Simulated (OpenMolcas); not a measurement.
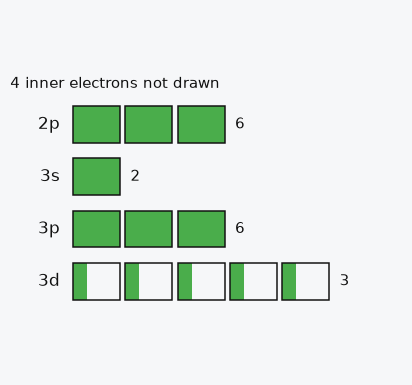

The outer shells of the leading configuration of the lowest level: a box for each of the 2l + 1 orbitals, shaded by the share of the shell that is filled, with the electron count at the right.

# Multiconfigurational calculation for V²⁺ (part 1 of 2)

System: V²⁺, among 8 point charges of −1.6 e at 1.95 Å, cube (Oh), whose field is part of the energies.
Method: state-averaged CASSCF, active space 3 electrons in the shell 3d, basis ANO-RCC-VDZP, DKH2 scalar Hamiltonian, spin-orbit coupling by RASSI with atomic mean-field integrals (OpenMolcas).

## Output (extracts)
```
--- SEWARD ---
Basis set label: V.ANO-RCC...5S4P2D1F.

      Electronic valence basis set:
      ------------------
      Associated Effective Charge  23.000000 au
      Associated Actual Charge     23.000000 au
      Nuclear Model: Point charge

      Shell  nPrim  nBasis  Cartesian Spherical Contaminant
         s      21       5        X
         p      15       4        X
         d      10       2                 X
         f       6       1                 X
                  Relativistic Douglas-Kroll-Hess integrals:
                    - DKH order of Hamiltonian: 2
                    - DKH order of Properties : 0
                  Atomic mean-field integrals
--- RASSCF ---
Wave function specifications:
      -----------------------------

      Number of closed shell electrons          18
      Number of electrons in active shells       3
      Max number of holes in RAS1 space          0
      Max nr of electrons in RAS3 space          0
      Number of inactive orbitals                9
      Number of active orbitals                  5
      Number of secondary orbitals              20
      Spin quantum number                      1.5
      State symmetry                             1
Orbital specifications:
      -----------------------

      Symmetry species                           1   2
                                                ag  au
      Frozen orbitals                            0   0
      Inactive orbitals                          3   6
      Active orbitals                            5   0
      RAS1 orbitals                              0   0
      RAS2 orbitals                              5   0
      RAS3 orbitals                              0   0
      Secondary orbitals                         7  13
      Deleted orbitals                           0   0
      Number of basis functions                 15  19
      Number of CSFs                            10
      Number of root(s) required                10
      Iter CI   SX   CI       RASSCF       Energy    max ROT     max BLB   max BLB  Level Ln srch  Step   QN
          iter iter root      energy       change     param      element    value   shift minimum  type update
 Nr of preliminary CI iterations:   1
        1   1    6    0  -954.33337105    0.00E+00  -5.75E-02    6  12 2 -1.24E-01*  1.35   0.00    SX    NO
        2   1    6    0  -954.35843086   -2.51E-02* -2.47E-02    4  11 1  2.97E-02*  1.40   0.00    SX    NO
        3   1    5    0  -954.36225206   -3.82E-03*  1.52E-02    4  11 1  1.83E-02*  1.42   0.00    SX    NO
        4   1    5    0  -954.36387204   -1.62E-03*  1.00E-02    4  11 1  1.21E-02*  1.42   0.00    SX    NO
        5   1    5    0  -954.36462736   -7.55E-04* -1.43E-02    5  12 1  8.12E-03*  1.42   2.50    LS   YES
        6   1    5    0  -954.36522509   -5.98E-04*  7.93E-03    8  15 1 -3.60E-03*  1.43   1.57    LS   YES
        7   1    5    0  -954.36531654   -9.15E-05*  2.89E-03    4  10 2 -3.44E-03*  1.43   1.03    QN   YES
        8   1    4    0  -954.36535126   -3.47E-05*  4.28E-03    4  10 2 -2.30E-03*  1.43   2.50    LS   YES
        9   1    5    0  -954.36537746   -2.62E-05* -1.78E-03    3   9 1  9.67E-04*  1.43   1.37    QN   YES
       10   1    4    0  -954.36538176   -4.31E-06*  4.13E-04    6   9 2  6.95E-04*  1.43   1.23    QN   YES
       11   1    4    0  -954.36538240   -6.37E-07* -1.80E-04    5   8 2  3.25E-04*  1.43   1.44    LS   YES
       12   1    4    0  -954.36538246   -6.49E-08* -1.24E-04    5   8 2  1.63E-04*  1.43   1.00    QN   YES
       13   1    4    0  -954.36538252   -5.66E-08*  3.27E-05    5   8 2  4.95E-05   1.43   1.32    QN   YES
       14   1    3    0  -954.36538253   -4.68E-09  -1.91E-06    3   9 1 -1.71E-05   1.43   1.07    QN   YES
      Convergence after 14 iterations
       15   1    3    0  -954.36538253   -1.58E-10  -1.91E-06    3   9 1 -5.08E-06   1.43   1.07    QN   YES
      Natural orbitals and occupation numbers for root  1
      sym 1:   0.041831   0.958169   0.958169   0.041831   1.000000
      Natural orbitals and occupation numbers for root  2
      sym 1:   0.041892   0.041892   1.000000   0.958108   0.958108
      Natural orbitals and occupation numbers for root  3
      sym 1:   0.909981   0.090019   1.000000   0.090019   0.909981
::    RASSCF root number  1 Total energy:   -954.40971430
::    RASSCF root number  2 Total energy:   -954.40971430
::    RASSCF root number  3 Total energy:   -954.40971430
::    RASSCF root number  4 Total energy:   -954.37720197
::    RASSCF root number  5 Total energy:   -954.37720197
::    RASSCF root number  6 Total energy:   -954.37720197
::    RASSCF root number  7 Total energy:   -954.33311619
::    RASSCF root number  8 Total energy:   -954.31998675
::    RASSCF root number  9 Total energy:   -954.31998675
::    RASSCF root number 10 Total energy:   -954.31998675
--- RASSCF ---
Wave function specifications:
      -----------------------------

      Number of closed shell electrons          18
      Number of electrons in active shells       3
      Max number of holes in RAS1 space          0
      Max nr of electrons in RAS3 space          0
      Number of inactive orbitals                9
      Number of active orbitals                  5
      Number of secondary orbitals              20
      Spin quantum number                      0.5
      State symmetry                             1
Orbital specifications:
      -----------------------

      Symmetry species                           1   2
                                                ag  au
      Frozen orbitals                            0   0
      Inactive orbitals                          3   6
      Active orbitals                            5   0
      RAS1 orbitals                              0   0
      RAS2 orbitals                              5   0
      RAS3 orbitals                              0   0
      Secondary orbitals                         7  13
      Deleted orbitals                           0   0
      Number of basis functions                 15  19
      Number of CSFs                            40
      Number of root(s) required                40
      Iter CI   SX   CI       RASSCF       Energy    max ROT     max BLB   max BLB  Level Ln srch  Step   QN
          iter iter root      energy       change     param      element    value   shift minimum  type update
 Nr of preliminary CI iterations:   1
        1   1    3    0  -954.27352196    0.00E+00   5.44E-03    5  12 1 -9.77E-03*  2.42   0.00    SX    NO
        2   1    5    0  -954.27414531   -6.23E-04*  3.78E-03    5  12 1 -6.79E-03*  2.41   0.00    SX    NO
        3   1    5    0  -954.27446433   -3.19E-04*  2.73E-03    4  12 2 -5.15E-03*  2.41   0.00    SX    NO
        4   1    5    0  -954.27463878   -1.74E-04*  2.00E-03    4  12 2 -4.23E-03*  2.40   0.00    SX    NO
        5   1    5    0  -954.27473525   -9.65E-05* -2.96E-03    4  12 2 -3.25E-03*  2.40   2.50    LS   YES
        6   1    5    0  -954.27482583   -9.06E-05* -2.80E-03    4  12 2 -1.81E-03*  2.40   1.96    LS   YES
        7   1    4    0  -954.27485448   -2.86E-05* -7.54E-05    4   9 2  6.46E-04*  2.40   1.02    QN   YES
        8   1    4    0  -954.27485482   -3.39E-07* -5.69E-05    4   9 2  3.35E-04*  2.40   1.76    LS   YES
        9   1    4    0  -954.27485489   -7.70E-08*  3.61E-05    5  10 2  2.12E-04*  2.40   1.00    QN   YES
       10   1    4    0  -954.27485493   -3.53E-08* -3.83E-05    5  10 2  1.11E-04*  2.40   2.06    LS   YES
       11   1    4    0  -954.27485494   -1.28E-08* -3.67E-05    6  13 1 -3.50E-05   2.40   1.00    QN   YES
       12   1    4    0  -954.27485495   -5.13E-09   3.20E-05    3  10 1  2.03E-05   2.40   1.57    QN   YES
      Convergence after 12 iterations
       13   1    4    0  -954.27485495   -2.41E-09   3.20E-05    4  12 2 -1.70E-05   2.40   1.57    QN   YES
      Natural orbitals and occupation numbers for root  1
      sym 1:   1.905454   0.024924   0.051109   0.024910   0.993602
      Natural orbitals and occupation numbers for root  2
      sym 1:   0.993602   0.042372   0.016187   0.042386   1.905454
      Natural orbitals and occupation numbers for root  3
      sym 1:   1.631933   0.084873   0.922532   0.084873   0.275788
::    RASSCF root number  1 Total energy:   -954.37139868
::    RASSCF root number  2 Total energy:   -954.37139865
::    RASSCF root number  3 Total energy:   -954.34562642
::    RASSCF root number  4 Total energy:   -954.34562639
::    RASSCF root number  5 Total energy:   -954.34562639
::    RASSCF root number  6 Total energy:   -954.34245383
::    RASSCF root number  7 Total energy:   -954.34245383
::    RASSCF root number  8 Total energy:   -954.34245381
::    RASSCF root number  9 Total energy:   -954.32467377
::    RASSCF root number 10 Total energy:   -954.32467377
::    RASSCF root number 11 Total energy:   -954.32467373
::    RASSCF root number 12 Total energy:   -954.31039280
::    RASSCF root number 13 Total energy:   -954.30831888
::    RASSCF root number 14 Total energy:   -954.30831888
::    RASSCF root number 15 Total energy:   -954.30831887
::    RASSCF root number 16 Total energy:   -954.29587495
::    RASSCF root number 17 Total energy:   -954.29587495
::    RASSCF root number 18 Total energy:   -954.29587495
::    RASSCF root number 19 Total energy:   -954.28639297
::    RASSCF root number 20 Total energy:   -954.28639296
::    RASSCF root number 21 Total energy:   -954.27331749
::    RASSCF root number 22 Total energy:   -954.27331748
::    RASSCF root number 23 Total energy:   -954.27331748
::    RASSCF root number 24 Total energy:   -954.26859758
::    RASSCF root number 25 Total energy:   -954.26859758
::    RASSCF root number 26 Total energy:   -954.26859758
::    RASSCF root number 27 Total energy:   -954.25898032
::    RASSCF root number 28 Total energy:   -954.25898032
::    RASSCF root number 29 Total energy:   -954.24735664
::    RASSCF root number 30 Total energy:   -954.24735664
```

(Continued in part 2.) Outcome of the run: converged.

The OpenMolcas run behind this took 40 s of wall time on one thread of Arm Neoverse V1. The command was `OMP_NUM_THREADS=1 MOLCAS_MEM=1689 MOLCAS_PROJECT=a pymolcas a.inp > a.log`. The host was shared with other jobs, which can slow a run.
